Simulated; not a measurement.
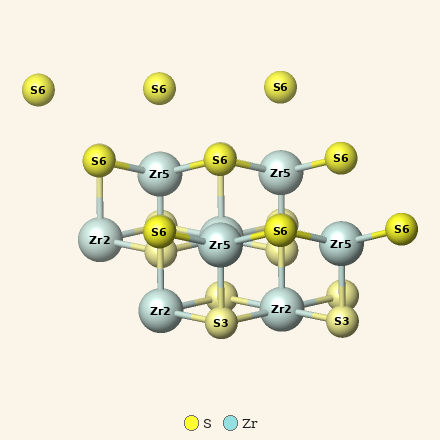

The system is CO on a ZrS₂(011) slab cut from the P-3m1 phase, its upper half relaxed before the scan (6 atoms of substrate and one adsorbate in a 1 × 1 cell); the picture shows it without the atoms that are moved over the map. 
- CO (O end down) is moved over the surface cell at a fixed height above a rigid substrate; the origin of the map has the adsorbate above S6; the height is held at 2.90 Å.
- Places are given modulo a cell vector. The map is drawn in real space over the plane of the surface.
- Grid: 4 × 4 points; 10 points were computed and 6 follow by symmetry.
- Energies: meV, counted from the lowest grid point.
- With one adsorbate in each 1 × 1 cell, its nearest image is 3.6 Å away, so neighbouring adsorbates interact. At a fixed height the lowest place need not be the adsorption site.
- Method: DFT PBE+D3(BJ), scalar-relativistic, plane waves, PAW. Settings: cutoff 420 eV, k-mesh 8×4×1, gaussian smearing 0.05 eV, no spin polarisation.

Range: position of O7 along the first surface vector from 0.00 to 0.75; position of O7 along the second surface vector from 0.00 to 0.75.

### Predict the map.

The lowest grid point is at (2/4, 1/4) of the cell vectors. The highest grid point, the top site over a surface S atom, (0/4, 0/4) of the cell vectors, lies 143 meV above the lowest.

```
second ↓, first →  0/4  1/4  2/4  3/4
              3/4   35   22   22   35
              2/4    4    7    4    0
              1/4   27   27    0    0
              0/4  143   90   42   90
```

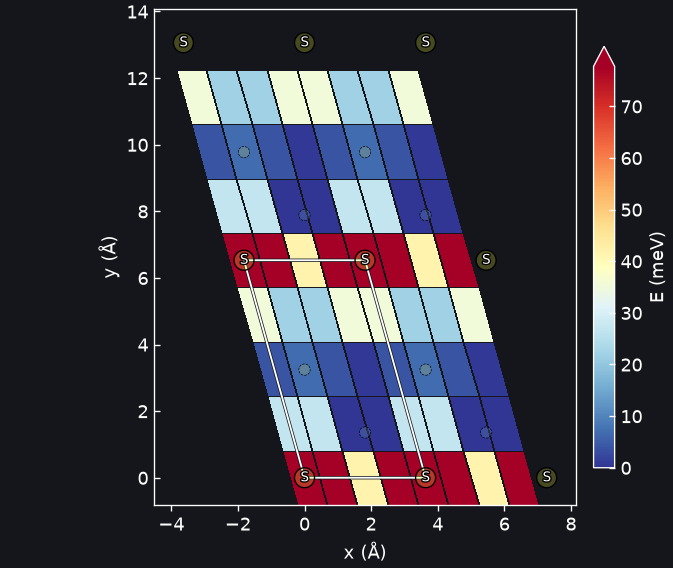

In the figure: one coloured cell a grid point, labelled circles for the atoms of the top layer and small ones for the second layer, the outline of one cell of the 2 × 2 shown, one colour for all values above the top of the scale.

Each point was launched as `dft run input.yaml --threads 1 --pin off --max-ram 3072MiB --backend cpu --events-out ev --progress --plain --runs-dir out`. Time for the 10 points that were run: 8.3 min on 1 thread of Arm Neoverse V1, with other jobs on the host.

PAW datasets: the set soft_1.
